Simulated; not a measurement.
# LiSb7: what a guessed cell relaxes into, part 2 of 4

The task: take a trial cell of LiSb7 to zero force and stress.

DFT PBE, scalar-relativistic, plane waves, PAW. Earlier steps stand in the parts before.

## (3) Rough relaxation on the coarse mesh

input.yaml

```yaml
crystal:
  lattice:
    - [7.31460977, 0.0, 0.0]
    - [-3.65730489, 6.33463788, 0.0]
    - [0.0, 0.0, 5.83025249]
  atoms:
    - { symbol: Li, position: [0.0, 0.0, 0.0] }
    - { symbol: Sb, position: [0.49962774, 0.99925548, 0.0] }
    - { symbol: Sb, position: [0.49962774, 0.50037226, 0.0] }
    - { symbol: Sb, position: [0.00074452, 0.50037226, 0.0] }
    - { symbol: Sb, position: [0.33925226, 0.16962613, 0.5] }
    - { symbol: Sb, position: [0.83037387, 0.16962613, 0.5] }
    - { symbol: Sb, position: [0.83037387, 0.66074774, 0.5] }
    - { symbol: Sb, position: [0.33333333, 0.66666667, 0.5] }
basis:
  ecutwfc: 420
kpoints:
  mp_grid: { grid: [3, 3, 4] }
hamiltonian:
  xc: pbe
scf:
  occupations: { method: gaussian, width: 0.1 }
  lower_state_search: "off"
output:
  forces: true
  stress: true
  eigenvalues: true
relax:
  adjacent_minimum: "off"
  f_tol: 0.04
  max_steps: 70
  cell: { stress_tol: 0.4 }
```

Started as:

```bash
$ dft run input.yaml --threads 1 --pin off --max-ram 2560MiB --backend cpu --events-out ev --progress --plain --runs-dir out
```

The program printed:

```text
Warning: RAYON_NUM_THREADS=1 ignored (pool sized by the plan → 1); use --threads N
Engine: dft, x86_64-unknown-linux-gnu
Pseudopotentials: kind: paw
Pseudopotential: Li, paw, valence charge 3, recommended cutoff 420 eV (normal), Li.paw
Pseudopotential: Sb, paw, valence charge 15, recommended cutoff 420 eV (normal), Sb.paw
Functional definition: PBE
  parameter kappa = 0.804
  parameter beta = 0.06672455060314922
  exchange = pbe_x(kappa = kappa, mu = beta*pi^2/3)
  correlation = pbe_c(beta = beta)
Crystal: 8 atoms, lattice volume = 270.147 Å³
Basis set: ecut = 420 eV, 5287 PW (Γ), exchange–correlation on 100×100×80 points (8 copies of the dense FFT grid, shifted against one another)
Bands: 65, of which v1, the nominal top of the filled ones, is band 54 counted from 1 (53 counted from 0)
Symmetry: 12 space group operations
Space group: P-6m2 (ITA 187), of the structure as read, at distance tolerance 6.5e-5 Å
k-points: 9 of 36 (time reversal used)
Non-local potential: Li, projectors of the file, l = 0: 3, l = 1: 2, l = 2: 1
Non-local potential: Sb, projectors of the file, l = 0: 2, l = 1: 2, l = 2: 2, l = 3: 2
PAW form: soft (Blöchl's): semilocal exchange-correlation on the pseudo side does not see the compensation charge
PAW one-centre angular grid: Li, 110 points (default); XC on 64 Gauss nodes
PAW one-centre angular grid: Sb, 590 points (default); XC on 64 Gauss nodes
Initial density: superposition of atomic densities (neutral atoms: chi_scale 0, normalization atom), corrected by the library's trained network
Initial wavefunctions: pseudopotential atomic-orbital guess
Functional: x = pbe(κ = 0.804, μ = 0.2195149727645171), c = pbe(β = 0.06672455060314922)
SCF iter   1: F=—  HF=-45593.481136 eV  |F-HF|=—  |Δ(HF+E_count)|=         —  Δρ=2.12e-3  dr2=4.80e-2  ethr=1.77e-3  ⟨swp⟩=8.8  Hψ=2281  notcnv=0
preconditioner: auto → Resta (q_TF=auto, 2.342 Å⁻¹)  ε∞=5.6  [insulator: Δε(μ)=0.144 eV  Ē_g=6.329 eV  σ=0.100 eV  W_gap=0.69  n_scr=58 (ndim 8)  ℏωp=13.6 eV  f_vac=0.000  D(μ)=4.98/eV (n_scr^D=26)  ε∞_Penn≈5.6]
SCF iter   2: F=—  HF=-45593.468365 eV  |F-HF|=—  |Δ(HF+E_count)|=   1.28e-2  Δρ=8.57e-4  dr2=3.01e-3  ethr=4.44e-5  ⟨swp⟩=2.3  Hψ=990  notcnv=0
SCF iter   3: F=—  HF=-45593.468784 eV  |F-HF|=—  |Δ(HF+E_count)|=   4.19e-4  Δρ=3.89e-4  dr2=5.24e-4  ethr=2.79e-6  ⟨swp⟩=2.0  Hψ=663  notcnv=0
SCF iter   4: F=—  HF=-45593.469039 eV  |F-HF|=—  |Δ(HF+E_count)|=   2.55e-4  Δρ=1.12e-4  dr2=5.64e-5  ethr=4.85e-7  ⟨swp⟩=2.0  Hψ=723  notcnv=0
SCF iter   5: F=—  HF=-45593.469011 eV  |F-HF|=—  |Δ(HF+E_count)|=   2.85e-5  Δρ=3.09e-5  dr2=4.78e-6  ethr=5.22e-8  ⟨swp⟩=2.0  Hψ=723  notcnv=0
SCF iter   6: F=—  HF=-45593.469011 eV  |F-HF|=—  |Δ(HF+E_count)|=   6.86e-7  Δρ=9.34e-6  dr2=4.32e-7  ethr=4.43e-9  ⟨swp⟩=2.4  Hψ=875  notcnv=0
SCF iter   7: F=-45593.469011 eV  HF=-45593.469011 eV  |F-HF|=1.70e-9  |Δ(HF+E_count)|=   2.92e-8  Δρ=2.58e-6  dr2=2.78e-8  ethr=9.26e-11  ⟨swp⟩=10.6  Hψ=2291  notcnv=0
SCF 1 converged in 7 iterations: F = -45593.469011 eV  dr2 = 2.78e-8
relax step   1: F+E_penalty+E_count = -45593.46901141 eV  Δ(F+E_penalty+E_count) = +0.000e0 eV  max|allowed force component| = 3.221e-1 eV/Å  Δτ_max = 0.0000 Å  P = -7.407 GPa  Ω = 270.147 Å³  (7 SCF iters, dr2 threshold 1.00e-7 eV, accepted)
Crystal: 8 atoms, lattice volume = 234.327 Å³
Basis set: ecut = 420 eV, 4537 PW (Γ), exchange–correlation on 100×100×80 points (8 copies of the dense FFT grid, shifted against one another)
Initial density: handed on by an earlier stage of this run
Initial wavefunctions: those handed on with the density
iter 1 solved again at ethr=2.06e-5 eV; its pass at ethr=3.10e-3 eV (dr2=2.23e-2 eV) is discarded
SCF iter   1: F=—  HF=-45594.859298 eV  |F-HF|=—  |Δ(HF+E_count)|=         —  Δρ=1.94e-3  dr2=2.16e-2  ethr=2.06e-5  ⟨swp⟩=2.0  Hψ=3279  notcnv=0
preconditioner: auto → Kerker (q_TF=auto, 2.398 Å⁻¹)  [metal: Δε(μ)=0.039 eV  Ē_g=6.896 eV  σ=0.100 eV  W_gap=0.21  n_scr=58 (ndim 8)  ℏωp=14.6 eV  f_vac=0.000  D(μ)=8.19/eV (n_scr^D=70)]
SCF iter   2: F=—  HF=-45594.856461 eV  |F-HF|=—  |Δ(HF+E_count)|=   2.84e-3  Δρ=1.29e-3  dr2=1.16e-2  ethr=2.00e-5  ⟨swp⟩=1.0  Hψ=585  notcnv=0
SCF iter   3: F=—  HF=-45594.853284 eV  |F-HF|=—  |Δ(HF+E_count)|=   3.18e-3  Δρ=3.24e-4  dr2=8.09e-4  ethr=1.07e-5  ⟨swp⟩=2.0  Hψ=711  notcnv=0
SCF iter   4: F=—  HF=-45594.853078 eV  |F-HF|=—  |Δ(HF+E_count)|=   2.06e-4  Δρ=1.31e-4  dr2=9.76e-5  ethr=7.49e-7  ⟨swp⟩=2.0  Hψ=728  notcnv=0
SCF iter   5: F=—  HF=-45594.853026 eV  |F-HF|=—  |Δ(HF+E_count)|=   5.27e-5  Δρ=4.34e-5  dr2=9.23e-6  ethr=9.04e-8  ⟨swp⟩=2.6  Hψ=912  notcnv=0
SCF iter   6: F=—  HF=-45594.853024 eV  |F-HF|=—  |Δ(HF+E_count)|=   1.24e-6  Δρ=1.52e-5  dr2=1.00e-6  ethr=8.54e-9  ⟨swp⟩=3.0  Hψ=1071  notcnv=0
SCF iter   7: F=-45594.853024 eV  HF=-45594.853024 eV  |F-HF|=3.09e-9  |Δ(HF+E_count)|=   1.15e-7  Δρ=4.81e-6  dr2=8.50e-8  ethr=7.41e-10  ⟨swp⟩=6.3  Hψ=2186  notcnv=0
SCF 2 converged in 7 iterations: F = -45594.853024 eV  dr2 = 8.50e-8
relax step   2: F+E_penalty+E_count = -45594.85302437 eV  Δ(F+E_penalty+E_count) = -1.384e0 eV  max|allowed force component| = 2.829e-1 eV/Å  Δτ_max = 0.0321 Å  P = -3.961 GPa  Ω = 234.327 Å³  energy of the carried Pulay correction = +5.608e-3 eV  (7 SCF iters, dr2 threshold 8.00e-7 eV, accepted)
Crystal: 8 atoms, lattice volume = 206.846 Å³
Basis set: ecut = 420 eV, 4075 PW (Γ), exchange–correlation on 100×100×80 points (8 copies of the dense FFT grid, shifted against one another)
iter 1 solved again at ethr=2.49e-5 eV; its pass at ethr=3.10e-3 eV (dr2=2.69e-2 eV) is discarded
SCF iter   1: F=—  HF=-45595.105196 eV  |F-HF|=—  |Δ(HF+E_count)|=         —  Δρ=2.97e-3  dr2=2.69e-2  ethr=2.49e-5  ⟨swp⟩=2.4  Hψ=3262  notcnv=0
preconditioner: auto → Resta (q_TF=auto, 2.448 Å⁻¹)  ε∞=5.2  [insulator: Δε(μ)=0.191 eV  Ē_g=7.527 eV  σ=0.100 eV  W_gap=0.82  n_scr=46 (ndim 8)  ℏωp=15.5 eV  f_vac=0.000  D(μ)=2.61/eV (n_scr^D=8)  ε∞_Penn≈5.2]
SCF iter   2: F=—  HF=-45595.100990 eV  |F-HF|=—  |Δ(HF+E_count)|=   4.21e-3  Δρ=1.66e-3  dr2=7.65e-3  ethr=2.49e-5  ⟨swp⟩=1.0  Hψ=585  notcnv=0
SCF iter   3: F=—  HF=-45595.099694 eV  |F-HF|=—  |Δ(HF+E_count)|=   1.30e-3  Δρ=4.01e-4  dr2=5.41e-4  ethr=7.08e-6  ⟨swp⟩=2.0  Hψ=720  notcnv=0
SCF iter   4: F=—  HF=-45595.099610 eV  |F-HF|=—  |Δ(HF+E_count)|=   8.36e-5  Δρ=1.11e-4  dr2=3.28e-5  ethr=5.01e-7  ⟨swp⟩=2.8  Hψ=1054  notcnv=0
SCF iter   5: F=—  HF=-45595.099614 eV  |F-HF|=—  |Δ(HF+E_count)|=   3.73e-6  Δρ=3.10e-5  dr2=2.43e-6  ethr=3.04e-8  ⟨swp⟩=2.1  Hψ=1067  notcnv=0
SCF iter   6: F=-45595.099614 eV  HF=-45595.099615 eV  |F-HF|=6.20e-8  |Δ(HF+E_count)|=   7.14e-7  Δρ=8.26e-6  dr2=1.56e-7  ethr=7.41e-10  ⟨swp⟩=7.6  Hψ=2276  notcnv=0
SCF 3 converged in 6 iterations: F = -45595.099614 eV  dr2 = 1.56e-7
relax step   3: F+E_penalty+E_count = -45595.09961449 eV  Δ(F+E_penalty+E_count) = -2.466e-1 eV  max|allowed force component| = 2.697e-1 eV/Å  Δτ_max = 0.0790 Å  P = +2.658 GPa  Ω = 206.846 Å³  energy of the carried Pulay correction = +1.048e-2 eV  (6 SCF iters, dr2 threshold 8.00e-7 eV, accepted)
[... 10 lines left out ...]
relax step   4: F+E_penalty+E_count = -45595.17083023 eV  Δ(F+E_penalty+E_count) = -7.122e-2 eV  max|allowed force component| = 1.271e-1 eV/Å  Δτ_max = 0.0399 Å  P = -0.568 GPa  Ω = 216.853 Å³  energy of the carried Pulay correction = +8.645e-3 eV  (5 SCF iters, dr2 threshold 8.00e-7 eV, accepted)
[... 9 lines left out ...]
relax step   5: F+E_penalty+E_count = -45595.18013247 eV  Δ(F+E_penalty+E_count) = -9.302e-3 eV  max|allowed force component| = 5.120e-2 eV/Å  Δτ_max = 0.0149 Å  P = -0.028 GPa  Ω = 215.173 Å³  energy of the carried Pulay correction = +8.948e-3 eV  (4 SCF iters, dr2 threshold 8.00e-7 eV, accepted)
[... 9 lines left out ...]
relax step   6: F+E_penalty+E_count = -45595.18112534 eV  Δ(F+E_penalty+E_count) = -9.929e-4 eV  max|allowed force component| = 9.864e-3 eV/Å  Δτ_max = 0.0114 Å  P = +0.017 GPa  Ω = 215.365 Å³  energy of the carried Pulay correction = +8.913e-3 eV  (5 SCF iters, dr2 threshold 1.64e-7 eV, accepted)
Basis set: ecut = 420 eV, 4255 PW (Γ), exchange–correlation on 90×90×80 points (8 copies of the dense FFT grid, shifted against one another)
Initial wavefunctions: pseudopotential atomic-orbital guess (no wavefunctions were taken with the density)
iter 1 solved again at ethr=5.81e-7 eV; its pass at ethr=3.10e-3 eV (dr2=6.27e-4 eV) is discarded
SCF iter   1: F=—  HF=-45595.172558 eV  |F-HF|=—  |Δ(HF+E_count)|=         —  Δρ=1.80e-4  dr2=7.48e-6  ethr=5.81e-7  ⟨swp⟩=3.0  Hψ=3645  notcnv=0
preconditioner: auto → Resta (q_TF=auto, 2.432 Å⁻¹)  ε∞=5.3  [insulator: Δε(μ)=0.162 eV  Ē_g=7.327 eV  σ=0.100 eV  W_gap=0.75  n_scr=46 (ndim 8)  ℏωp=15.2 eV  f_vac=0.000  D(μ)=3.98/eV (n_scr^D=20)  ε∞_Penn≈5.3]
SCF iter   2: F=—  HF=-45595.172525 eV  |F-HF|=—  |Δ(HF+E_count)|=   3.25e-5  Δρ=9.57e-5  dr2=2.18e-6  ethr=6.92e-9  ⟨swp⟩=2.2  Hψ=995  notcnv=0
SCF iter   3: F=—  HF=-45595.172534 eV  |F-HF|=—  |Δ(HF+E_count)|=   8.71e-6  Δρ=5.04e-6  dr2=2.55e-8  ethr=2.02e-9  ⟨swp⟩=2.6  Hψ=1096  notcnv=0
SCF iter   4: F=—  HF=-45595.172534 eV  |F-HF|=—  |Δ(HF+E_count)|=   2.36e-8  Δρ=1.88e-6  dr2=6.44e-9  ethr=4.74e-12  ⟨swp⟩=7.2  Hψ=2118  notcnv=0
SCF iter   5: F=-45595.172534 eV  HF=-45595.172534 eV  |F-HF|=1.46e-11  |Δ(HF+E_count)|=  1.53e-10  Δρ=1.93e-7  dr2=8.11e-11  ethr=4.74e-12  ⟨swp⟩=4.1  Hψ=1741  notcnv=0
SCF 7 converged in 5 iterations: F = -45595.172534 eV  dr2 = 8.11e-11
relax step   7: F+E_penalty+E_count = -45595.17253391 eV  Δ(F+E_penalty+E_count) = +8.591e-3 eV  max|allowed force component| = 9.646e-3 eV/Å  Δτ_max = 0.0000 Å  P = +0.005 GPa  Ω = 215.365 Å³  stress off target by 4.25e-2 GPa  SCF on the basis re-selected at this cell (its energy is not comparable with the rows above)  (5 SCF iters)
basis re-selected at this cell: Δ(F+E_penalty+E_count) = +8.591e-3 eV, ΔP = -0.012 GPa vs the last step (what re-selecting the basis moved, of the pressure what is left beyond the Pulay correction that the steps carried, after the strain that the cell walked since its last selection, with what the two solves' SCF thresholds leave and, on support functions, any second-order correction that the steps lacked; it is no measure of the basis error at this ecutwfc). The dense FFT grid was sized anew with the basis: this SCF ran on 45×45×40 points, the steps before it on 50×50×40, so part of this shift can come from that change (see relax.cell in the input reference). This SCF's stress stands 4.25e-2 GPa from its target on what of the cell is left free (relax.cell.stress_tol is 4.00e-1 GPa) and its largest allowed force component is 9.65e-3 eV/Å (relax.f_tol is 4.00e-2 eV/Å): within both
SCF converged after 5 iterations
Free energy (F): -45595.172534 eV
Harris-Foulkes:  -45595.172534 eV  (|F-HF|=1.46e-11)
Internal energy: -45595.152634 eV  (E = F + TS)
E sigma→0 (E₀):  -45595.162584 eV
Entropy (-TS):   -0.019900 eV (-2.488 meV/atom)
Fermi energy:    10.166416 eV
--- Per-component energies (eV) ---
  E_band       = -1223.241479
  E_kinetic    = 1465.832984
  E_local      = -11220.286759  (includes V_loc(G=0)·N_el)
  E_nonlocal   = 2496.810144
  E_hartree    = 5091.929570
  E_xc         = -979.551831
  E_vxc        = -686.996741  (∫ρ·V_xc dr)
  E_paw        = -32042.111404  (= ΣΔE_a)
  E_vpaw       = -3462.459535  (= ΣTr[D̂ρ^β])
  E_aug_tail   = 0.000003  (compensation charges beyond the density's cutoff)
  E_ewald      = -10407.775341
  E_smearing   = -0.019900  (= −TS)
  E_closure    = 0.000000  (closes the sum)
  Σ components = -45595.172534   (vs F -45595.172534, Δ=0.00e0)
--- Forces (eV/Å), atoms counted from 1 ---
  atom   1  Li    -0.00000000     0.00000000     0.00000000
  atom   2  Sb    -0.00000000     0.00511730     0.00000000
  atom   3  Sb     0.00443171    -0.00255865     0.00000000
  atom   4  Sb    -0.00443171    -0.00255865     0.00000000
  atom   5  Sb     0.00835349     0.00482289     0.00000000
  atom   6  Sb    -0.00835349     0.00482289     0.00000000
  atom   7  Sb     0.00000000    -0.00964578     0.00000000
  atom   8  Sb     0.00000000    -0.00000000     0.00000000
  max |Σ_I F_I| component: 2.26e-17 eV/Å
--- Stress (GPa, compression-positive) ---
        0.028485       0.000000       0.000000
        0.000000       0.028485       0.000000
        0.000000       0.000000      -0.042481
  P = ⅓ Tr σ = 0.0048 GPa (0.048 kbar)
--- Band table (eV; the first three rows and the last of 9) ---
  k-point 0: bands = ["-37.2204", "-19.1017", "-19.0818", "-19.0818", "-19.0794", "-19.0709", "-19.0535", "-19.0535", "-19.0494", "-19.0494", "-19.0327", "-19.0325", "-19.0287", "-19.0286", "-19.0286", "-19.0211", "-19.0211", "-19.0108", "-19.0108", "-19.0090", "-19.0090", "-18.9905", "-18.9753", "-18.9753", "-18.9738", "-18.9733", "-18.9733", "-18.9673", "-18.9673", "-18.9529", "-18.9459", "-18.9138", "-18.9044", "-18.9044", "-18.8650", "-18.8650", "-2.3777", "0.9374", "0.9374", "1.0387", "1.6892", "2.5105", "2.5105", "4.7166", "5.3015", "6.1821", "6.1821", "6.7440", "8.0165", "8.0165", "8.0533", "8.0533", "8.8859", "10.5173", "10.5173", "10.9260", "11.3761", "11.3761", "12.2002", "12.6081", "14.0641", "14.0641", "14.1476", "14.8196", "14.8196"]
  k-point 1: bands = ["-37.2204", "-19.0978", "-19.0815", "-19.0807", "-19.0807", "-19.0718", "-19.0616", "-19.0616", "-19.0477", "-19.0477", "-19.0394", "-19.0298", "-19.0298", "-19.0288", "-19.0226", "-19.0207", "-19.0207", "-19.0110", "-19.0110", "-18.9961", "-18.9961", "-18.9903", "-18.9903", "-18.9863", "-18.9745", "-18.9685", "-18.9685", "-18.9633", "-18.9633", "-18.9630", "-18.9451", "-18.9115", "-18.9047", "-18.9047", "-18.8650", "-18.8650", "-2.0903", "0.1975", "1.1853", "1.1853", "1.6661", "2.3956", "2.3956", "5.1566", "5.3206", "5.3206", "5.7405", "6.4809", "6.9547", "6.9547", "9.7749", "9.7749", "9.8667", "11.2416", "11.4962", "11.4962", "11.6156", "12.0511", "12.0511", "13.3962", "13.4019", "13.7029", "13.7029", "14.6799", "14.7937"]
  k-point 2: bands = ["-37.2204", "-19.0893", "-19.0883", "-19.0790", "-19.0790", "-19.0716", "-19.0684", "-19.0684", "-19.0474", "-19.0467", "-19.0467", "-19.0285", "-19.0276", "-19.0276", "-19.0225", "-19.0225", "-19.0072", "-19.0072", "-19.0061", "-19.0018", "-19.0018", "-18.9856", "-18.9856", "-18.9834", "-18.9821", "-18.9711", "-18.9697", "-18.9697", "-18.9610", "-18.9610", "-18.9449", "-18.9095", "-18.9049", "-18.9049", "-18.8650", "-18.8650", "-1.4629", "-0.8800", "1.8197", "1.8197", "1.8268", "1.8338", "1.8338", "4.8186", "5.0434", "5.0434", "5.4850", "6.1331", "6.1331", "8.8035", "9.7195", "10.6478", "11.9880", "11.9880", "12.0374", "12.0581", "12.0581", "12.2416", "12.2416", "12.2548", "13.1408", "13.1617", "13.1617", "14.8402", "14.8402"]
  k-point 8: bands = ["-37.2204", "-19.0765", "-19.0720", "-19.0718", "-19.0640", "-19.0637", "-19.0610", "-19.0588", "-19.0587", "-19.0437", "-19.0382", "-19.0254", "-19.0220", "-19.0174", "-19.0172", "-19.0137", "-19.0126", "-19.0121", "-19.0099", "-19.0093", "-19.0042", "-18.9931", "-18.9915", "-18.9846", "-18.9806", "-18.9784", "-18.9779", "-18.9724", "-18.9702", "-18.9674", "-18.9614", "-18.9154", "-18.9058", "-18.9053", "-18.8739", "-18.8722", "-0.5099", "0.0248", "0.0651", "0.0773", "0.5518", "1.5688", "2.5218", "6.2554", "6.5526", "6.6696", "7.0522", "7.5165", "8.5531", "8.8426", "9.1284", "9.3427", "9.6487", "10.2844", "10.6772", "10.7233", "10.9575", "11.3568", "11.4803", "11.7064", "11.8484", "12.0838", "12.3646", "13.0628", "14.0234"]
--- Relaxed structure (6 steps of the walk, 6 accepted, 1 SCFs on fresh bases) ---
  F+E_penalty+E_count = -45595.17253391 eV   max|allowed force component| = 9.646e-3 eV/Å   (the final SCF, on the basis selected at the relaxed cell)
  cell:  # Å, volume = 215.3648 Å³
    - [6.7082184060833665, 2.64743564184721e-9, 0.0]
    - [-3.3541092053344297, 5.809487552478833, 0.0]
    - [0.0, 0.0, 5.526239561987203]
  atoms:
    - { symbol: Li, position: [1.6852802669450074e-17, -2.6055083052084165e-17, 0.0] }
    - { symbol: Sb, position: [0.4992859476480642, 0.9985718952961281, 0.0] }
    - { symbol: Sb, position: [0.499285947648064, 0.5007140523519358, 0.0] }
    - { symbol: Sb, position: [0.0014281047038719186, 0.5007140523519359, 0.0] }
    - { symbol: Sb, position: [0.3546451195430039, 0.17732255977150183, 0.49999999999999994] }
    - { symbol: Sb, position: [0.822677440228498, 0.17732255977150188, 0.49999999999999994] }
    - { symbol: Sb, position: [0.822677440228498, 0.6453548804569958, 0.49999999999999994] }
    - { symbol: Sb, position: [0.3333333333333333, 0.6666666666666665, 0.49999999999999994] }
```

Run time: 83 s. Hardware: 1 thread of Intel Xeon Platinum 8259CL at 2.50GHz (Skylake/Cascade Lake), shared host; peak memory 0.61 GiB.

The steps of the relaxation:

| step | energy from step 1 (eV/cell) | largest force component (eV/Å) | pressure (GPa) | volume (Å³) |
| --- | --- | --- | --- | --- |
| 1 | 0.0000 | 0.3221 | -7.41 | 270.15 |
| 2 | -1.3840 | 0.2829 | -3.96 | 234.33 |
| 3 | -1.6306 | 0.2697 | 2.66 | 206.85 |
| 4 | -1.7018 | 0.1271 | -0.57 | 216.85 |
| 5 | -1.7111 | 0.0512 | -0.03 | 215.17 |
| 6 | -1.7121 | 0.0099 | 0.02 | 215.36 |
| 7 | -1.7035 | 0.0096 | 0.00 | 215.36 |

Step 1 is the start. Step 7 repeats the geometry before it on a plane-wave basis chosen anew for that cell, so its energy need not be comparable with the rows above.

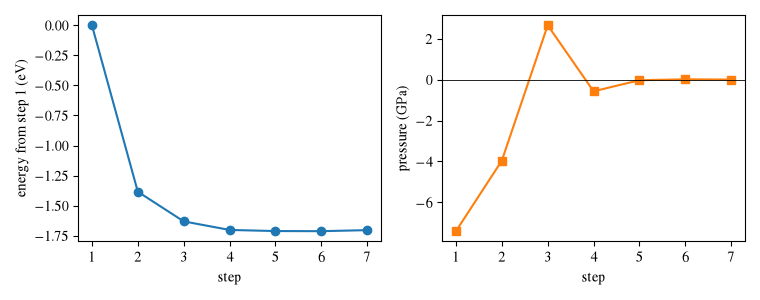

Energy and pressure along the relaxation.

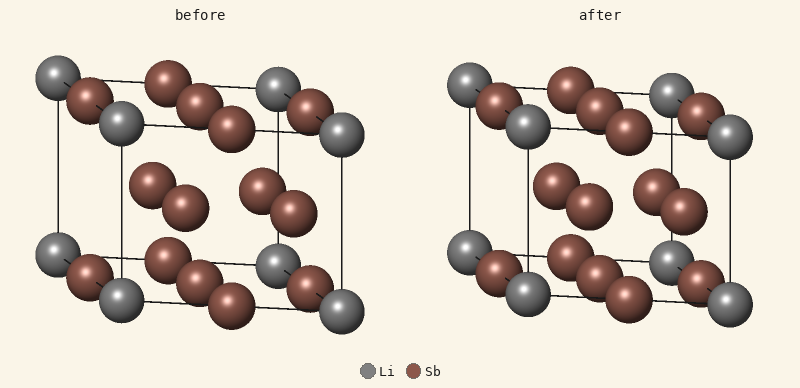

The structure before (left) and after (right) the relaxation, drawn at the same scale.

|  | before | after | change |
| --- | --- | --- | --- |
| a (Å) | 7.315 | 6.708 | -8.3 % |
| b (Å) | 7.315 | 6.708 | -8.3 % |
| c (Å) | 5.830 | 5.526 | -5.2 % |
| volume (Å³/atom) | 33.77 | 26.92 | -20.3 % |
| shortest distance (Å) | 3.590 | 3.140 | -12.5 % |
| space group (0.01 Å) | P-6m2 | P-6m2 | same |

Forces and stress were held to the start's 12 operations: a distortion of lower symmetry was not tested.

[end of part 2 of 4]
